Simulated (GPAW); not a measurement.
# Core-hole calculation of the N K edge in Ta2N (P-3m1), part 2 of 3

Aim: the dependence of the N K near-edge features of Ta2N (P-3m1) on volume.

GPAW 26.7.0; X-ray absorption from dipole matrix elements to empty bands, plane-wave PAW LDA.

So far. Step 2 (Ground state of the crystal): The mesh shows no gap, so the system is treated as a metal and the core electron is put at the Fermi level (neutral cell).

## 4. Spectrum with XCH, N atom 3

The holes are 5.8 Å apart. In GPAW the data set carries the hole's charge, so charge=0 means a charged cell and charge=-1 a neutral one. The excited electron is kept in the cell, where it fills the lowest empty states and screens the hole. After the field has converged, empty bands are computed with the density fixed and the dipole matrix elements are summed.

The absorber has 6 Ta at 2.18 Å (octahedral, site symmetry -3m).

xas.py reads:

```python
import numpy as np
from ase import Atoms
from ase.parallel import parprint, paropen
from gpaw import GPAW, PW, FermiDirac, Mixer, MixerDif, setup_paths
from gpaw.test import gen
setup_paths.insert(0, '.')
gen('N', name='fch1s', xcname='LDA', corehole=(1, 0, 1), write_xml=True)
from gpaw.mpi import world
world.barrier()

atoms = Atoms('Ta8N4',
    cell=[[-3.11286151, 0, -4.869841],
     [3.11286151, 0, -4.869841],
     [3.11286151, -5.39163429, 0]],
    scaled_positions=[[0.70597783, 0.03931117, 0.66666667],
     [0.70597783, 0.03931117, 0.16666667],
     [0.20597783, 0.53931117, 0.66666667],
     [0.20597783, 0.53931117, 0.16666667],
     [0.29402217, 0.96068883, 0.83333333],
     [0.29402217, 0.96068883, 0.33333333],
     [0.79402217, 0.46068883, 0.83333333],
     [0.79402217, 0.46068883, 0.33333333],
     [0, 0, 0],
     [0, 0, 0.5],
     [0.5, 0.5, 0],
     [0.5, 0.5, 0.5]],
    pbc=True)
atoms.calc = calc = GPAW(legacy_gpaw=True, mode=PW(500), xc='LDA', setups={8: 'fch1s'},
    kpts={'size': (4, 4, 4), 'gamma': True}, occupations=FermiDirac(0.1),
    charge=-1, mixer=Mixer(0.1, 5, 50), maxiter=150,
    convergence={'density': 0.0001}, txt='scf.txt')
energy = atoms.get_potential_energy() + calc.get_reference_energy()
ef = calc.get_fermi_level()
out = dict(energy=energy, fermi=ef, forces=atoms.get_forces().tolist())
parprint(f'all-electron energy {energy:.4f} eV, Fermi level {ef:.4f} eV')
ev = np.array([[calc.get_eigenvalues(k, s) for k in range(len(calc.get_ibz_k_points()))] for s in range(calc.get_number_of_spins())])
out['homo'], out['lumo'], out['counts'] = ev[ev < ef].max(), ev[ev > ef].min(), sorted(set((ev < ef).sum((0, 2)).tolist()))
out['filled'] = (ev[:, 0] < ef).sum(1).tolist()

from ase.units import Ha
from gpaw.xas import dipole_matrix_elements
nb = int(calc.get_number_of_electrons() / 2) + 140
top, nb = nb, nb + 8 + nb // 12
nscf = calc.fixed_density(kpts={'size': (4, 4, 4), 'gamma': True}, nbands=nb,
    convergence={'bands': top, 'eigenstates': 1e-5}, maxiter=60, txt='nscf.txt')
cell = atoms.cell.array
ops = [cell.T @ U.T @ np.linalg.inv(cell.T) for U in nscf.wfs.kd.symmetry.op_scc]
E = np.arange(-6, 34, 0.1)
fwhm = np.interp(E, [4, 25], [0.9, 3.5])
Y, X, zero, highest = 0, 0, 1e9, 1e9
for spin in range(nscf.get_number_of_spins()):
    wfs = nscf.wfs
    A = dipole_matrix_elements(wfs.setups[8])
    eps = np.zeros((wfs.kd.nibzkpts, nb))
    d = np.zeros((3, A.shape[1], wfs.kd.nibzkpts, nb), complex)
    for kpt in wfs.kpt_u:
        if kpt.s == spin and 8 in kpt.P_ani:
            eps[kpt.k] = kpt.eps_n * Ha
            d[:, :, kpt.k] = (kpt.weight * wfs.nspins / 2) ** 0.5 * np.inner(A, kpt.P_ani[8])
    world.sum(eps)
    world.sum(d)
    T = np.einsum('amkn,bmkn->abkn', d, d.conj()).real
    T = sum(np.einsum('ai,ijkn,bj->abkn', R, T, R) for R in ops) / len(ops)
    empty = eps > ef
    zero, highest = min(zero, eps[empty].min()), min(highest, eps[:, top - 1].min())
    lines = [(eps, T, empty)] if spin == 0 else lines + [(eps, T, empty)]
for eps, T, empty in lines:
    f = np.einsum('aakn->akn', T).reshape(3, -1)
    x = eps.ravel() - zero
    w = np.interp(x, E, fwhm) / 2.35482
    g = np.exp(-0.5 * ((E[:, None] - x) / w) ** 2) / (w * (2 * np.pi) ** 0.5)
    Y = Y + (f * empty.ravel()) @ g.T
    X = X + (f * ~empty.ravel()) @ g.T
out.update(E=E.round(2).tolist(), xas=Y.tolist(), xes=X.tolist(), zero=zero, valid=highest - zero, nk=len(eps), nb=nb)
for i in range(0, len(E), 10):
    parprint(f'{E[i]:7.2f}', *(f'{v:10.3e}' for v in Y[:, i]))
import json
with paropen('out.json', 'w') as f:
    json.dump(out, f)
```

Launch:

```sh
$ OMP_NUM_THREADS=1 mpirun -n 2 gpaw python xas.py
```

Numbers of over 12 decimals in the logs are rounded to 6 here.

What it wrote:

```text
Input parameters:
  charge: -1
  convergence: {density: 0.0001}
  kpts: {gamma: True,
         size: (4, 4, 4)}
  maxiter: 150
  mixer: {backend: pulay,
          beta: 0.1,
          method: separate,
          nmaxold: 5,
          weight: 50}
  mode: {ecut: 500.0,
         name: pw}
  occupations: {fixmagmom: False,
                name: fermi-dirac,
                width: 0.1}
  setups: {8: fch1s}

Initialize ...

[... PAW data sets ...]

Reference energy: -3396845.314180  # eV

Spin-paired calculation

[... convergence settings ...]
Symmetries present (total): 4
  [... symmetry matrices ...]

64 k-points: 4 x 4 x 4 Monkhorst-Pack grid + [1/8,1/8,1/8]
24 k-points in the irreducible part of the Brillouin zone
       k-points in crystal coordinates                weights
   0:     0.00000000    0.00000000    0.00000000          1/64
   1:     0.00000000    0.00000000    0.25000000          2/64
   2:     0.00000000    0.00000000    0.50000000          1/64
   3:     0.25000000   -0.25000000   -0.25000000          2/64
   4:     0.25000000   -0.25000000    0.25000000          2/64
   5:     0.25000000   -0.25000000    0.50000000          4/64
   6:     0.25000000    0.00000000   -0.25000000          4/64
   7:     0.25000000    0.00000000    0.00000000          4/64
   8:     0.25000000    0.00000000    0.25000000          4/64
   9:     0.25000000    0.00000000    0.50000000          4/64
          ...
  23:     0.50000000    0.50000000    0.50000000          1/64

Wave functions: Plane wave expansion
  Cutoff energy: 500.000 eV
  Number of coefficients (min, max): 4110, 4193
  Pulay-stress correction: 0.000000 eV/Ang^3 (de/decut=0.000000)
  Using FFTW library
  Wavefunction extrapolation:
    Improved wavefunction reuse through dual PAW basis

Occupation numbers: Fermi-Dirac:
  width: 0.1000  # eV

Eigensolver
   Davidson(niter=2)

Densities:
  Coarse grid: 35*35*35 grid
  Fine grid: 70*70*70 grid
  Total Charge: 0.000000

Density mixing:
  Method: separate
  Backend: pulay
  Linear mixing parameter: 0.1
  old densities: 5
  Width of damping distribution: 1.1
  Damping of long wavelength oscillations: 50

[... Hamiltonian set-up ...]
Number of atoms: 12
Number of atomic orbitals: 120
Number of bands in calculation: 79
Number of valence electrons: 125
Bands to converge: occupied

... initialized

Initializing position-dependent things.

Density initialized from atomic densities
Creating initial wave functions:
  79 bands from LCAO basis set

              N
                N

         Ta      Ta
              N
           Ta      Ta
                N
            Ta      Ta
               Ta     Ta

Atomic positions and initial magnetic moments

Positions:
   0 Ta     0.000000   -3.594423   -3.629439    ( 0.0000,  0.0000,  0.0000)
   1 Ta    -1.556431   -0.898606   -3.629439    ( 0.0000,  0.0000,  0.0000)
   2 Ta     3.112862   -3.594423   -3.629439    ( 0.0000,  0.0000,  0.0000)
   3 Ta     1.556431   -0.898606   -3.629439    ( 0.0000,  0.0000,  0.0000)
   4 Ta     4.669292   -4.493029   -6.110243    ( 0.0000,  0.0000,  0.0000)
   5 Ta     3.112861   -1.797211   -6.110243    ( 0.0000,  0.0000,  0.0000)
   6 Ta     1.556431   -4.493029   -6.110243    ( 0.0000,  0.0000,  0.0000)
   7 Ta    -0.000000   -1.797211   -6.110243    ( 0.0000,  0.0000,  0.0000)
   8 N      0.000000    0.000000    0.000000    ( 0.0000,  0.0000,  0.0000)
   9 N      1.556431   -2.695817    0.000000    ( 0.0000,  0.0000,  0.0000)
  10 N      0.000000    0.000000   -4.869841    ( 0.0000,  0.0000,  0.0000)
  11 N      1.556431   -2.695817   -4.869841    ( 0.0000,  0.0000,  0.0000)

Unit cell:
           periodic     x           y           z      points  spacing
  1. axis:    yes   -3.112862    0.000000   -4.869841    35     0.1348
  2. axis:    yes    3.112862    0.000000   -4.869841    35     0.1348
  3. axis:    yes    3.112862   -5.391634    0.000000    35     0.1540

  Lengths:   5.779728   5.779728   6.225723
  Angles:   74.377898 105.622102  65.174416

Effective grid spacing dv^(1/3) = 0.1562

iter:   1  -160.949785
iter:   2  -152.955072   -0.63  -1.11
iter:   3  -147.365420   -0.29  -1.21
iter:   4  -147.134469   -1.37  -1.42
iter:   5  -146.909033   -1.60  -1.52
iter:   6  -147.015874   -1.24  -1.71
iter:   7  -146.833180   -2.03  -2.10
iter:   8  -146.827207   -2.60  -2.27
iter:   9  -146.816748c  -2.56  -2.37
iter:  10  -146.813654c  -3.47  -2.76
iter:  11  -146.811721c  -3.92  -2.89
iter:  12  -146.812217c  -3.84  -3.04
iter:  13  -146.810547c  -4.02  -3.08
iter:  14  -146.810569c  -4.80  -3.76
iter:  15  -146.810564c  -5.88  -3.82
iter:  16  -146.810557c  -6.29  -3.96
iter:  17  -146.810556c  -7.03  -4.12c
iter:  18  -146.810552c  -7.00  -4.17c
iter:  19  -146.810552c  -6.92  -4.37c
iter:  20  -146.810552c  -7.58c -4.59c

Converged after 20 iterations.

Dipole moment: (-0.000000, -0.000000, 0.000000) |e|*Ang

Energy contributions relative to reference atoms: (reference = -3396845.314180)

Kinetic:        +65.026886
Potential:      -78.446683
External:        +0.000000
XC:            -130.784359
Entropy (-ST):   -0.199914
Local:           -2.506440
SIC:             +0.000000
--------------------------
Free energy:   -146.910509
Extrapolated:  -146.810552

Showing only first 2 kpts
 Kpt  Band  Eigenvalues  Occupancy
  0    60     12.67643    1.96800
  0    61     12.76098    1.92702
  0    62     12.76222    1.92614
  0    63     13.13019    0.79370

  1    60     11.92622    1.99998
  1    61     12.12434    1.99987
  1    62     12.91455    1.70083
[...]
Fermi level: 13.08833

No gap
No difference between direct/indirect transitions

Forces in eV/Ang:
  0 Ta    0.00000    0.70775    0.17860
  1 Ta    0.80011   -0.58433   -0.05581
  2 Ta    0.00000   -0.09440   -0.68264
  3 Ta   -0.80011   -0.58433   -0.05581
  4 Ta   -0.80011    0.58433    0.05581
  5 Ta    0.00000   -0.70775   -0.17860
  6 Ta    0.80011    0.58433    0.05581
  7 Ta    0.00000    0.09440    0.68264
  8 N     0.00000    0.00000    0.00000
  9 N    -0.00000   -0.00000   -0.00000
 10 N     0.00000    0.00000    0.00000
 11 N     0.00000   -0.00000   -0.00000
Scalar-relativistic atomic LDA calculation for N (Nitrogen, Z=7)
Core hole in 1s state (1s occupation: 1.0)
300 radial gridpoints.
|------------------------------------------------|
|------------------------------------------------|
[... the atom generator's iteration count ...]

Energy contributions:
-------------------------
Kinetic:      +38.530757
XC:            -4.452581
Potential:    -72.816894
-------------------------
Total:        -38.738717

state      eigenvalue         ekin         rmax
-----------------------------------------------
1s^1.0 :   -16.643762    23.347388        0.145
2s^2.0 :    -1.332146     3.154276        0.915
2p^3.0 :    -0.925852     2.958273        0.782
-----------------------------------------------
(units: Bohr and Hartree)

Generating PAW setup
Kinetic energy of the core from tauc = 23.362075
Cutoffs:
rc(s)=1.140
rc(p)=1.000
rc(d)=1.090
rc(vbar)=1.120
rc(comp)=1.090
rc(nct)=1.140

Kinetic energy of the core states: 23.347388
Charge: 1.0
Core electrons: 1.0
Valence electrons: 5.0
Pseudo-core charge: 0.003881
Shape function alpha=8.417
Pseudo-electron charge 4.904142
state    eigenvalue         norm
--------------------------------
2s(2) :    -1.332146     1.098259
*s    :    -0.332146
2p(3) :    -0.925852     0.901248
*p    :     0.074148
*d    :     0.000000
--------------------------------

Diagonalizing with gridspacing h=0.050

state   all-electron     PAW
-------------------------------
2s:      -1.332146    -1.333594
2p:      -0.925852    -0.929974
*d:                   -0.063788
*f:                   -0.013854
-------------------------------
<dir> UserWarning: Initial realspace grid (30,30,35) inconsistent with symmetries.
  warnings.warn(
<dir> UserWarning: Using symmetrized grid: (35,35,35).

  warnings.warn('Using symmetrized grid: ({},{},{}).\n'.format(*N_c))
<dir> UserWarning: Initial realspace grid (30,30,35) inconsistent with symmetries.
  warnings.warn(
<dir> UserWarning: Using symmetrized grid: (35,35,35).

  warnings.warn('Using symmetrized grid: ({},{},{}).\n'.format(*N_c))
all-electron energy -3396992.1247 eV, Fermi level 13.0883 eV
[...]
31.00  8.845e-05  9.082e-05  8.228e-05
  32.00  7.349e-05  7.520e-05  9.188e-05
  33.00  6.676e-05  6.711e-05  9.797e-05
```

Wall time 9.9 min (2 MPI ranks of Arm Neoverse V1, shared host); peak memory 0.69 GiB; 20 min of CPU time.

The N K spectrum, N atom 3, excited-electron core hole (neutral cell) (energy from the lowest empty level; intensity scaled to a mean of 1 over the first 20 eV; polarised curves are means over the symmetry-equivalent atoms):

```csv
E (eV),isotropic,ε ⊥ c,ε ∥ c
-2.0,0.00,0.00,0.00
-0.5,0.17,0.14,0.23
1.0,2.37,2.59,1.93
2.5,1.57,1.37,1.96
4.0,1.28,1.23,1.39
5.5,1.47,1.80,0.81
7.0,0.88,0.83,0.98
8.5,0.96,0.78,1.32
10.0,1.07,1.10,1.00
11.5,0.60,0.66,0.48
13.0,0.77,0.92,0.48
14.5,0.60,0.57,0.65
16.0,0.54,0.48,0.67
17.5,0.47,0.43,0.55
19.0,0.40,0.37,0.47
20.5,0.49,0.42,0.64
22.0,0.58,0.49,0.76
23.5,0.63,0.58,0.73
25.0,0.65,0.67,0.62
26.5,0.70,0.80,0.49
28.0,0.75,0.92,0.42
29.5,0.76,0.89,0.49
31.0,0.68,0.69,0.64
```

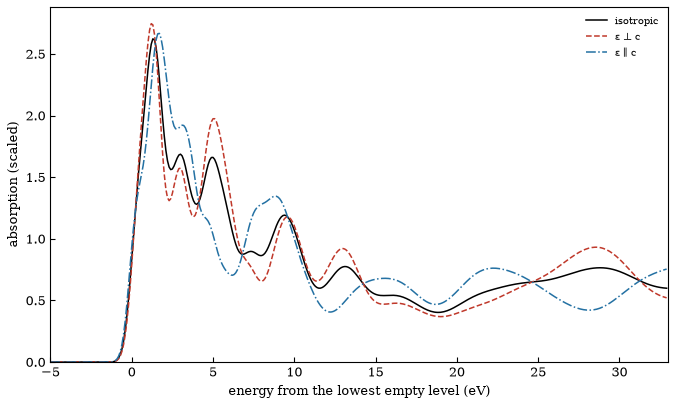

The N K edge, N atom 3, excited-electron core hole (neutral cell): main maxima at 1.3, 3.0 and 5.0 eV.

Main maxima below 24 eV (height): 1.3 eV (2.62), 3.0 eV (1.69), 5.0 eV (1.66), 9.4 eV (1.19) and 13.1 eV (0.78). A K edge sees empty p states; the first features are N p mixed into the empty d states of the Ta neighbours, and the broad ones above probably into the cations' higher empty bands.

The total-energy difference is 403.06 eV. One term is added: -7.76 eV, since the hole is spin-paired here and a spin-polarised one costs that much less in the free atom (computed apart). The photon energy is then 395.30 eV. The functional leaves an error in such absolute values: in the free atom LDA prices this hole 3.5 eV below PBE (computed apart), and PBE is itself good to a few eV.

## 5. Supercell without a hole, the energy reference

The cell changes for the next run, so it gets a reference energy of its own.

The cell differs from the one that the last finished run ended in (a 5.780 → 5.601 Å, b 5.780 → 5.601 Å, c 6.226 → 6.033 Å).

scf.py reads:

```python
import numpy as np
from ase import Atoms
from ase.parallel import parprint, paropen
from gpaw import GPAW, PW, FermiDirac, Mixer, MixerDif, setup_paths
from gpaw.test import gen
setup_paths.insert(0, '.')
gen('N', name='nch1s', xcname='LDA', corehole=(1, 0, 0), write_xml=True)
from gpaw.mpi import world
world.barrier()

atoms = Atoms('Ta8N4',
    cell=[[-3.01652501, 0, -4.71912969],
     [3.01652501, 0, -4.71912969],
     [3.01652501, -5.22477457, 0]],
    scaled_positions=[[0.70597783, 0.03931117, 0.66666667],
     [0.70597783, 0.03931117, 0.16666667],
     [0.20597783, 0.53931117, 0.66666667],
     [0.20597783, 0.53931117, 0.16666667],
     [0.29402217, 0.96068883, 0.83333333],
     [0.29402217, 0.96068883, 0.33333333],
     [0.79402217, 0.46068883, 0.83333333],
     [0.79402217, 0.46068883, 0.33333333],
     [0, 0, 0],
     [0, 0, 0.5],
     [0.5, 0.5, 0],
     [0.5, 0.5, 0.5]],
    pbc=True)
atoms.calc = calc = GPAW(legacy_gpaw=True, mode=PW(500), xc='LDA', setups={8: 'nch1s'},
    kpts={'size': (4, 4, 4), 'gamma': True}, occupations=FermiDirac(0.1),
    charge=0, mixer=Mixer(0.1, 5, 50), maxiter=150,
    convergence={'density': 0.0001}, txt='scf.txt')
energy = atoms.get_potential_energy() + calc.get_reference_energy()
ef = calc.get_fermi_level()
out = dict(energy=energy, fermi=ef, forces=atoms.get_forces().tolist())
parprint(f'all-electron energy {energy:.4f} eV, Fermi level {ef:.4f} eV')
ev = np.array([[calc.get_eigenvalues(k, s) for k in range(len(calc.get_ibz_k_points()))] for s in range(calc.get_number_of_spins())])
out['homo'], out['lumo'], out['counts'] = ev[ev < ef].max(), ev[ev > ef].min(), sorted(set((ev < ef).sum((0, 2)).tolist()))
out['filled'] = (ev[:, 0] < ef).sum(1).tolist()
import json
with paropen('out.json', 'w') as f:
    json.dump(out, f)
```

Launch:

```sh
$ OMP_NUM_THREADS=1 mpirun -n 2 gpaw python scf.py
```

What it wrote:

```text
Input parameters:
  convergence: {density: 0.0001}
  kpts: {gamma: True,
         size: (4, 4, 4)}
  maxiter: 150
  mixer: {backend: pulay,
          beta: 0.1,
          method: separate,
          nmaxold: 5,
          weight: 50}
  mode: {ecut: 500.0,
         name: pw}
  occupations: {fixmagmom: False,
                name: fermi-dirac,
                width: 0.1}
  setups: {8: nch1s}

Initialize ...

[...]
<dir> UserWarning: Initial realspace grid (30,30,32) inconsistent with symmetries.
  warnings.warn(
<dir> UserWarning: Using symmetrized grid: (32,32,32).

  warnings.warn('Using symmetrized grid: ({},{},{}).\n'.format(*N_c))
<dir> UserWarning: Initial realspace grid (30,30,32) inconsistent with symmetries.
  warnings.warn(
<dir> UserWarning: Using symmetrized grid: (32,32,32).

  warnings.warn('Using symmetrized grid: ({},{},{}).\n'.format(*N_c))
all-electron energy -3397395.3119 eV, Fermi level 14.4953 eV
[key lines of the parts left out:]
Converged after 27 iterations.
Dipole moment: (-0.000000, 0.000000, 0.000000) |e|*Ang
Free energy:   -133.340281
Fermi level: 14.49526
```

Wall time 2.9 min (2 MPI ranks); peak memory 0.37 GiB.

Reference energy: -3397395.312 eV with the cores included.

## 6. Spectrum with XCH, N atom 3

Shorter bonds are expected to push antibonding states and scattering resonances up, and longer ones down; the cell is scaled to test that.

Changed against the first core-hole run: volume scale from 1 to 0.91.

xas.py, as its differences from that of step 4:

```diff
@@ -11,5 +11,5 @@
 atoms = Atoms('Ta8N4',
-    cell=[[-3.11286151, 0, -4.869841],
-     [3.11286151, 0, -4.869841],
-     [3.11286151, -5.39163429, 0]],
+    cell=[[-3.01652501, 0, -4.71912969],
+     [3.01652501, 0, -4.71912969],
+     [3.01652501, -5.22477457, 0]],
     scaled_positions=[[0.70597783, 0.03931117, 0.66666667],
@@ -41,5 +41,5 @@
 from gpaw.xas import dipole_matrix_elements
-nb = int(calc.get_number_of_electrons() / 2) + 140
+nb = int(calc.get_number_of_electrons() / 2) + 131
 top, nb = nb, nb + 8 + nb // 12
-nscf = calc.fixed_density(kpts={'size': (4, 4, 4), 'gamma': True}, nbands=nb,
+nscf = calc.fixed_density(kpts={'size': (5, 5, 5), 'gamma': True}, nbands=nb,
     convergence={'bands': top, 'eigenstates': 1e-5}, maxiter=60, txt='nscf.txt')
```

Launch:

```sh
$ OMP_NUM_THREADS=1 mpirun -n 2 gpaw python xas.py
```

What it wrote:

```text
Input parameters:
  charge: -1
  convergence: {density: 0.0001}
  kpts: {gamma: True,
         size: (4, 4, 4)}
  maxiter: 150
  mixer: {backend: pulay,
          beta: 0.1,
          method: separate,
          nmaxold: 5,
          weight: 50}
  mode: {ecut: 500.0,
         name: pw}
  occupations: {fixmagmom: False,
                name: fermi-dirac,
                width: 0.1}
  setups: {8: fch1s}

Initialize ...

[...]
warnings.warn('Using symmetrized grid: ({},{},{}).\n'.format(*N_c))
<dir> UserWarning: Initial realspace grid (30,30,32) inconsistent with symmetries.
  warnings.warn(
<dir> UserWarning: Using symmetrized grid: (32,32,32).

  warnings.warn('Using symmetrized grid: ({},{},{}).\n'.format(*N_c))
all-electron energy -3396992.1606 eV, Fermi level 14.5816 eV
[...]
32.00  1.057e-04  1.067e-04  6.331e-05
  33.00  9.208e-05  9.416e-05  7.522e-05
[key lines of the parts left out:]
Converged after 18 iterations.
Dipole moment: (-0.000000, 0.000000, 0.000000) |e|*Ang
Free energy:   -146.935616
Fermi level: 14.58162
```

Wall time 9.2 min (2 MPI ranks); peak memory 0.79 GiB; 18 min of CPU time.

```csv
E (eV),first run,this run
-2.0,0.00,0.00
-1.0,0.01,0.01
0.0,0.84,0.77
1.0,2.37,2.02
2.0,1.84,2.01
3.0,1.69,1.67
4.0,1.28,1.18
5.0,1.66,1.34
6.0,1.17,1.48
7.0,0.88,0.99
8.0,0.86,0.79
9.0,1.14,0.84
10.0,1.07,1.08
11.0,0.67,1.04
12.0,0.64,0.69
13.0,0.77,0.58
14.0,0.68,0.70
15.0,0.55,0.71
16.0,0.54,0.62
17.0,0.51,0.55
18.0,0.43,0.51
19.0,0.40,0.45
20.0,0.45,0.42
21.0,0.53,0.44
22.0,0.58,0.50
23.0,0.62,0.55
24.0,0.64,0.59
25.0,0.65,0.63
26.0,0.68,0.65
27.0,0.72,0.65
28.0,0.75,0.66
29.0,0.76,0.67
30.0,0.74,0.69
31.0,0.68,0.71
32.0,0.62,0.71
```

This run also has another mesh (5×5×5 against 4×4×4), so the 16 % r.m.s. difference can't be laid on the changed setting alone. The highest intensity below 16 eV goes from 1.3 eV (2.62) to 1.5 eV (2.47).

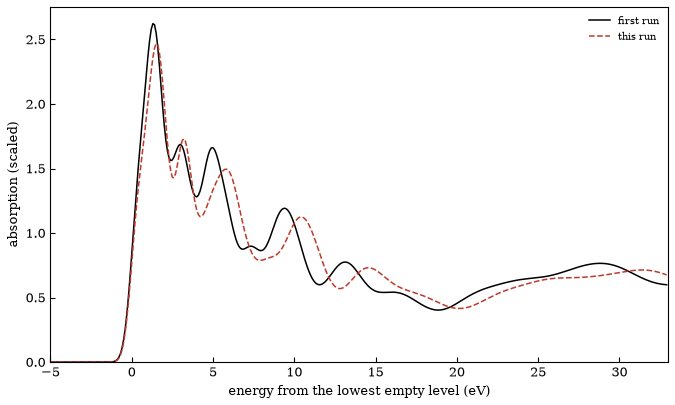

The effect of the change (volume scale from 1 to 0.91).

The photon energy of the zero moves by +0.09 eV.

(Part 2 of 3 ends here.)

[Banner, clock and machine lines of the logs are left out without a mark of their own.]

[Logs are printed without paths, hosts, clocks, repeated set-up lines and the standing remarks that a program may print on its own settings, such as how far it seeks lower states.]

[Hosts, paths, dates, database ids (printed as entryN), source tags and the programs' standing remarks are cut or masked in the printed files.]

[Lists of maxima count a maximum above −3 eV only where it reaches 4 % of the highest in the window and stands out from its surroundings by 2 % of it (1.5 % where it reaches 55 %); shoulders and weaker maxima are passed over, and of the rest the first, up to two pre-edge ones and the few strongest are named.]
